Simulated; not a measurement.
Single-point calculation, with input and output: GdSi$_{2}$ (part 1 of 2)

The run: single-point calculation of GdSi$_{2}$ (P6/mmm, 3 atoms in the cell). Method and program: DFT, LDA, PAW with the program's default frozen-core files, scalar-relativistic, spin-polarised.

The structure derives from a Materials Project entry. It belongs to a series of runs on one base structure; here: total moment held at 1.33 μB, PAW files. Figures and captions count atoms from 1; the log counts them from 0 in places.

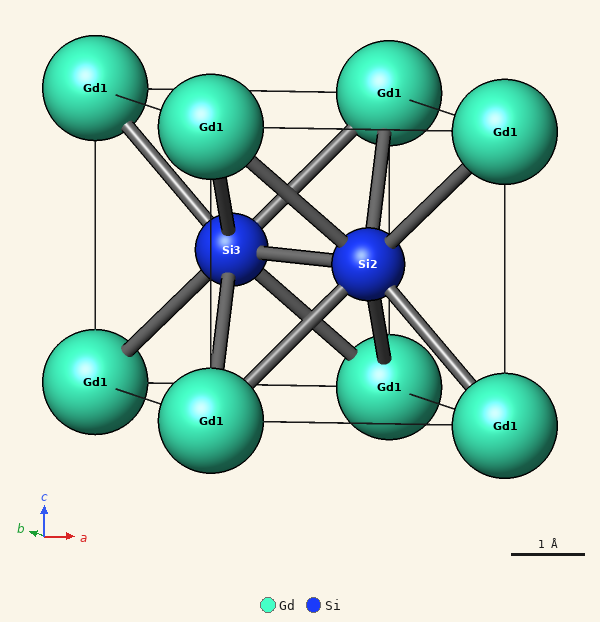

The structure (ball-and-stick view of the cell of the calculation, seen slightly off an axis; atoms are numbered from 1 in the order of the input). An atom can appear more than once, as a periodic image.

**Input file**
```yaml
crystal:
  lattice:
    - [4.0593057695, 0.0, 0.0]
    - [-2.0296528848, 3.5154619181, 0.0]
    - [0.0, 0.0, 4.07149625]
  atoms:
    - { symbol: Gd, position: [0.0, 0.0, 0.0], spin: 1.33 }
    - { symbol: Si, position: [0.6666666667, 0.3333333333, 0.5] }
    - { symbol: Si, position: [0.3333333333, 0.6666666667, 0.5] }
magnetization:
  spin_polarized: true
  initial_magnetization: 1.33
  spin_locking: { lock_magnetization: hard }
kpoints:
  mp_grid: { grid: [8, 8, 7] }
scf:
  occupations: { method: fermi_dirac, width: 0.05 }
hamiltonian:
  xc: lda
  pseudopotentials: { kind: paw }
output:
  forces: true
  stress: true
  eigenvalues: true
  write_density: true
  write_potential: true
  elf: true
  volumetric_format: npy
```

Launch command:
```bash
dft run input.yaml --threads 2 --pin off --max-ram 6144MiB --backend cpu --events-out ev --progress --plain --runs-dir out
```

**What the program printed**
```
Warning: where an SCF of this run starts from atoms to list the orders of its open shells, Gd (site 0, from 0) starts with 6.64 μB on its 4f shell, in the place of the 1.33 μB that the deck gives it: an open f shell starts with all that it can hold by Hund's first rule. To start from spheres of the given moment, type scf.initial_density.shell_occupations: []
Warning: output.stress: scf.convergence.dr2_threshold = 1e-7 eV (the SCF's general default) is looser than the 3e-10 eV advised for a printed stress (1e-10 eV for each atom of the cell: 3). What an SCF threshold leaves in a stress goes as its square root, and in the free energy as the threshold itself, and one threshold admits the most on a small cell: of the crystals measured, under no hybrid functional and no lock of the moments, on runs that ended without the residual-converged pass, on stresses that held no estimate of that error, the worst erred by over 100 MPa in a component at 1e-7 eV an atom and by under 5 at 1e-10. Set scf.convergence.dr2_threshold to 3e-10 eV or tighter. The threshold is an SCF's pass mark: one that does not reach it within its budget of iterations ends unconverged, or closes short of it on a stop that the run arms, and scf.convergence.dr2_threshold's page says what that costs each kind of run
band count auto-derived: 20 (N_el = 26.0; filled up to band 14; 18 by the electrons, moments and atoms)
Engine: dft, x86_64-unknown-linux-gnu
Pseudopotentials: kind: paw
Pseudopotential: Gd, paw, valence charge 18, recommended cutoff 420 eV (normal), Gd.paw
Pseudopotential: Si, paw, valence charge 4, recommended cutoff 420 eV (normal), Si.paw
Functional definition: SPW92
  exchange = slater_x
  correlation = pw_c
Crystal: 3 atoms, lattice volume = 58.102 Å³
Basis set: ecut = 420 eV, 1141 PW (Γ)
Bands: 20, of which v1, the nominal top of the filled ones, is band 13 counted from 1 (12 counted from 0)
Symmetry: 24 space group operations
Space group: P6/mmm (ITA 191), of the structure as read, at distance tolerance 3.9e-5 Å
Magnetic group: BNS 191.233 (UNI 1463), of the structure as read, at distance tolerance 3.9e-5 Å
k-points: 40 of 448
Non-local potential: Gd, projectors of the file, l = 0: 3, l = 1: 2, l = 2: 2, l = 3: 3
Non-local potential: Si, projectors of the file, l = 0: 2, l = 1: 2, l = 2: 2
PAW form: soft (Blöchl's): semilocal exchange-correlation on the pseudo side does not see the compensation charge
PAW frozen core: Gd, regenerated for the run's functional, and the local potential with it (the file was generated under x = pbe(κ = 0.804, μ = 0.2195149727645171), c = pbe(β = 0.06672455060314922))
PAW frozen core: Si, regenerated for the run's functional, and the local potential with it (the file was generated under x = pbe(κ = 0.804, μ = 0.2195149727645171), c = pbe(β = 0.06672455060314922))
PAW one-centre angular grid: Gd, 590 points (default); XC on 64 Gauss nodes
PAW one-centre angular grid: Si, 110 points (default); XC on 64 Gauss nodes
Initial density: superposition of atomic densities (chi_scale 0.1, normalization cell, long waves kept (reshape's long-wave potential 0.00 eV rms))
Starting moments: Σ|m| = 1.33 μB on 1 of 3 sites
Initial wavefunctions: pseudopotential atomic-orbital guess
Functional: x = slater, c = lda
iter 1 solved again at ethr=1.83e-3 eV; its pass at ethr=3.10e-3 eV (dr2=4.77e-1 eV) is discarded
SCF iter   1: F=—  HF=-10343.407079 eV  |F-HF|=—  |Δ(HF+E_count)|=         —  Δρ=2.55e-1 (↑2.55e-1 ↓2.31e-1)  dr2=4.81e-1  dr2_m=3.13e1  M=1.330 μB ∫|m|=3.436 μB  β_m=0.30  ethr=1.83e-3  ⟨swp⟩=1.0  Hψ=10456  notcnv=0
preconditioner: auto → Kerker (q_TF=auto, 2.386 Å⁻¹)  [metal: Δε(μ)=0.003 eV  Ē_g=8.753 eV  σ=0.050 eV  W_gap=0.02  n_scr=20 (ndim 8)  ℏωp=23.9 eV  f_vac=0.000  D(μ)=11.65/eV (n_scr^D=210)]
spin=Collinear: Kerker preconditioning applied to the charge; magnetization (m = ρ↑ − ρ↓) channel mixes plain (no charge-response kernel on spin).
SCF iter   2: F=—  HF=-10342.053983 eV  |F-HF|=—  |Δ(HF+E_count)|=    1.35e0  Δρ=1.81e-1 (↑1.81e-1 ↓1.71e-1)  dr2=1.51e-1  dr2_m=1.65e1  M=1.330 μB ∫|m|=3.249 μB  β_m=0.65  ethr=1.83e-3  ⟨swp⟩=2.4  Hψ=2506  notcnv=0
SCF iter   3: F=—  HF=-10340.726940 eV  |F-HF|=—  |Δ(HF+E_count)|=         —  Δρ=1.26e-2 (↑8.10e-3 ↓1.26e-2)  dr2=2.06e-1  dr2_m=5.36e-3  M=1.330 μB ∫|m|=2.919 μB  β_m=0.65  ethr=5.79e-4  ⟨swp⟩=3.7  Hψ=4345  notcnv=0  defer=11
Mixer restart at iter 3: flushing history
SCF iter   4: F=—  HF=-10342.287787 eV  |F-HF|=—  |Δ(HF+E_count)|=         —  Δρ=4.94e-2 (↑4.94e-2 ↓4.20e-2)  dr2=2.65e-1  dr2_m=1.05e0  M=1.330 μB ∫|m|=3.420 μB  β_m=1.00  ethr=5.79e-4  ⟨swp⟩=4.0  Hψ=4838  notcnv=0
Mixer restart at iter 4: flushing history
SCF iter   5: F=—  HF=-10341.227446 eV  |F-HF|=—  |Δ(HF+E_count)|=    1.06e0  Δρ=2.19e-2 (↑2.19e-2 ↓1.36e-2)  dr2=6.02e-1  dr2_m=1.39e-2  M=1.330 μB ∫|m|=3.408 μB  β_m=0.65  ethr=1.92e-4  ⟨swp⟩=4.2  Hψ=5404  notcnv=0
SCF iter   6: F=—  HF=-10341.129707 eV  |F-HF|=—  |Δ(HF+E_count)|=   9.77e-2  Δρ=2.08e-2 (↑2.08e-2 ↓1.13e-2)  dr2=5.22e-1  dr2_m=1.26e-2  M=1.330 μB ∫|m|=3.501 μB  β_m=0.50  ethr=1.92e-4  ⟨swp⟩=4.5  Hψ=5906  notcnv=0
SCF iter   7: F=—  HF=-10340.834779 eV  |F-HF|=—  |Δ(HF+E_count)|=   2.95e-1  Δρ=2.02e-3 (↑2.02e-3 ↓1.14e-3)  dr2=2.15e-3  dr2_m=9.62e-4  M=1.330 μB ∫|m|=3.477 μB  β_m=0.75  ethr=1.92e-4  ⟨swp⟩=4.2  Hψ=5263  notcnv=0
SCF iter   8: F=—  HF=-10340.834987 eV  |F-HF|=—  |Δ(HF+E_count)|=   2.08e-4  Δρ=9.40e-4 (↑9.40e-4 ↓3.76e-4)  dr2=4.96e-4  dr2_m=1.32e-4  M=1.330 μB ∫|m|=3.486 μB  β_m=0.67  ethr=8.27e-6  ⟨swp⟩=2.0  Hψ=3718  notcnv=0
SCF iter   9: F=—  HF=-10340.834849 eV  |F-HF|=—  |Δ(HF+E_count)|=   1.38e-4  Δρ=3.04e-4 (↑3.04e-4 ↓1.36e-4)  dr2=6.00e-5  dr2_m=1.13e-5  M=1.330 μB ∫|m|=3.486 μB  β_m=0.84  ethr=1.91e-6  ⟨swp⟩=2.0  Hψ=2509  notcnv=0
SCF iter  10: F=—  HF=-10340.834841 eV  |F-HF|=—  |Δ(HF+E_count)|=   8.94e-6  Δρ=3.32e-5 (↑2.46e-5 ↓3.32e-5)  dr2=1.65e-6  dr2_m=1.57e-8  M=1.330 μB ∫|m|=3.485 μB  β_m=0.92  ethr=2.31e-7  ⟨swp⟩=2.0  Hψ=2684  notcnv=0
SCF iter  11: F=—  HF=-10340.834840 eV  |F-HF|=—  |Δ(HF+E_count)|=         —  Δρ=5.28e-6 (↑5.28e-6 ↓2.83e-6)  dr2=2.49e-8  dr2_m=4.16e-9  M=1.330 μB ∫|m|=3.486 μB  β_m=1.00  ethr=6.34e-9  ⟨swp⟩=2.0  Hψ=2685  notcnv=0
Mixer restart at iter 11: flushing history
SCF iter  12: F=—  HF=-10356.977828 eV  |F-HF|=—  |Δ(HF+E_count)|=         —  Δρ=2.65e-1 (↑2.55e-1 ↓2.65e-1)  dr2=1.46e-1  dr2_m=3.60e1  M=1.330 μB ∫|m|=10.784 μB  β_m=1.00  ethr=1.92e-4  ⟨swp⟩=5.7  Hψ=5469  notcnv=0  defer=3
Mixer restart at iter 12: flushing history
SCF iter  13: F=—  HF=-10341.322484 eV  |F-HF|=—  |Δ(HF+E_count)|=    1.57e1  Δρ=1.63e-1 (↑1.54e-1 ↓1.63e-1)  dr2=9.28e-2  dr2_m=1.33e1  M=1.330 μB ∫|m|=6.157 μB  β_m=0.92  ethr=1.92e-4  ⟨swp⟩=5.1  Hψ=5959  notcnv=0  defer=53
SCF iter  14: F=—  HF=-10340.673562 eV  |F-HF|=—  |Δ(HF+E_count)|=   6.49e-1  Δρ=7.56e-2 (↑7.56e-2 ↓6.14e-2)  dr2=1.40e-1  dr2_m=2.50e0  M=1.330 μB ∫|m|=4.489 μB  β_m=0.96  ethr=1.92e-4  ⟨swp⟩=4.2  Hψ=4868  notcnv=0  defer=9
SCF iter  15: F=—  HF=-10341.626062 eV  |F-HF|=—  |Δ(HF+E_count)|=   9.52e-1  Δρ=4.31e-2 (↑2.34e-2 ↓4.31e-2)  dr2=2.29e0  dr2_m=6.39e-2  M=1.330 μB ∫|m|=3.199 μB  β_m=0.76  ethr=1.92e-4  ⟨swp⟩=4.9  Hψ=5934  notcnv=0
SCF iter  16: F=—  HF=-10340.589578 eV  |F-HF|=—  |Δ(HF+E_count)|=    1.04e0  Δρ=9.81e-3 (↑9.81e-3 ↓5.01e-3)  dr2=2.30e-2  dr2_m=2.43e-2  M=1.330 μB ∫|m|=3.091 μB  β_m=0.82  ethr=1.92e-4  ⟨swp⟩=4.2  Hψ=5484  notcnv=0
SCF iter  17: F=—  HF=-10340.539773 eV  |F-HF|=—  |Δ(HF+E_count)|=         —  Δρ=3.31e-3 (↑1.36e-3 ↓3.31e-3)  dr2=5.29e-3  dr2_m=2.67e-3  M=1.330 μB ∫|m|=2.921 μB  ethr=8.85e-5  ⟨swp⟩=2.8  Hψ=3936  notcnv=0
Mixer restart at iter 17: flushing history
SCF iter  18: F=—  HF=-10340.834841 eV  |F-HF|=—  |Δ(HF+E_count)|=         —  Δρ=8.53e-6 (↑8.53e-6 ↓6.37e-6)  dr2=1.09e-7  dr2_m=1.17e-9  M=1.330 μB ∫|m|=3.486 μB  β_m=0.82  ethr=9.57e-11  ⟨swp⟩=6.7  Hψ=7542  notcnv=0
SCF iter  19: F=—  HF=-10340.834841 eV  |F-HF|=—  |Δ(HF+E_count)|=   1.65e-8  Δρ=4.95e-6 (↑4.95e-6 ↓4.11e-6)  dr2=4.41e-8  dr2_m=3.00e-10  M=1.330 μB ∫|m|=3.486 μB  β_m=0.67  ethr=9.57e-11  ⟨swp⟩=2.0  Hψ=3484  notcnv=0
SCF iter  20: F=—  HF=-10340.834841 eV  |F-HF|=—  |Δ(HF+E_count)|=   2.22e-8  Δρ=2.31e-6 (↑2.31e-6 ↓1.05e-6)  dr2=6.14e-9  dr2_m=4.13e-10  M=1.330 μB ∫|m|=3.486 μB  β_m=0.67  ethr=9.57e-11  ⟨swp⟩=2.0  Hψ=2844  notcnv=0
SCF iter  21: F=-10340.834840 eV  HF=-10340.834841 eV  |F-HF|=7.16e-8  |Δ(HF+E_count)|=   5.48e-9  Δρ=6.69e-6 (↑3.63e-6 ↓6.69e-6)  dr2=6.62e-8  dr2_m=1.32e-9  M=1.330 μB ∫|m|=3.486 μB  ethr=2.36e-11  ⟨swp⟩=5.2  Hψ=7745  notcnv=0
SCF 1 converged in 21 iterations: F = -10340.834840 eV  dr2 = 6.62e-8
  greatest PAW one-centre occupation: 0.993 electrons in one spin orbital (limit 2), on the Gd atom at site 0 (counted from 0), in its partial waves of l = 0
Symmetry: 4 space group operations
k-points: 129 of 448
Initial density: read from a saved state, or passed on in memory by an earlier SCF of this step, an earlier step, the calling program or the single point that the run made first
Starting moments: Σ|m| = 1.33 μB on 1 of 3 sites; this step starts from the density that it was given
Initial wavefunctions: those read from a saved state, or passed on in memory by an earlier step or the calling program
iter 1 solved again at ethr=2.54e-10 eV; its pass at ethr=3.85e-6 eV (dr2=6.62e-8 eV) is discarded
SCF iter   1: F=—  HF=-10340.834841 eV  |F-HF|=—  |Δ(HF+E_count)|=         —  Δρ=6.69e-6 (↑3.63e-6 ↓6.69e-6)  dr2=6.62e-8  dr2_m=1.32e-9  M=1.330 μB ∫|m|=3.486 μB  ethr=2.54e-10  ⟨swp⟩=1.0  Hψ=32679  notcnv=0
preconditioner: auto → Kerker (q_TF=auto, 2.386 Å⁻¹)  [metal: Δε(μ)=0.015 eV  Ē_g=9.449 eV  σ=0.050 eV  W_gap=0.07  n_scr=20 (ndim 8)  ℏωp=23.9 eV  f_vac=0.000  D(μ)=4.20/eV (n_scr^D=58)]
spin=Collinear: Kerker preconditioning applied to the charge; magnetization (m = ρ↑ − ρ↓) channel mixes plain (no charge-response kernel on spin).
SCF iter   2: F=—  HF=-10340.834798 eV  |F-HF|=—  |Δ(HF+E_count)|=   4.21e-5  Δρ=9.16e-5 (↑6.65e-5 ↓9.16e-5)  dr2=3.50e-6  dr2_m=7.51e-7  M=1.330 μB ∫|m|=3.486 μB  ethr=3.85e-6  ⟨swp⟩=1.4  Hψ=25662  notcnv=0
SCF iter   3: F=—  HF=-10340.834839 eV  |F-HF|=—  |Δ(HF+E_count)|=   4.06e-5  Δρ=1.69e-5 (↑1.69e-5 ↓1.07e-5)  dr2=2.02e-8  dr2_m=9.54e-8  M=1.330 μB ∫|m|=3.486 μB  ethr=3.85e-10  ⟨swp⟩=2.0  Hψ=14684  notcnv=0
SCF iter   4: F=-10340.834841 eV  HF=-10340.834841 eV  |F-HF|=5.46e-12  |Δ(HF+E_count)|=   1.46e-6  Δρ=3.01e-7 (↑1.56e-7 ↓3.01e-7)  dr2=1.64e-11  dr2_m=2.11e-11  M=1.330 μB ∫|m|=3.486 μB  ethr=3.85e-10  ⟨swp⟩=1.0  Hψ=11352  notcnv=0
an SCF along what the orbitals of the run's state read of its open shells (or to have them read: on a GPU, or by another smearing), with 20 of the crystal's symmetry operations given up (129 k-points in place of 40), reached no lower state that the run goes on to. This is no proof of a minimum
iter 1 solved again at ethr=2.54e-10 eV; its pass at ethr=3.85e-6 eV (dr2=6.62e-8 eV) is discarded
```

Run time: the run behind this (3 atoms in its input) took 29 s (wall time) on 2 threads of Intel Xeon 6975P-C (Granite Rapids), with a peak memory of 1 GiB. The host was shared, and the program was a development build.
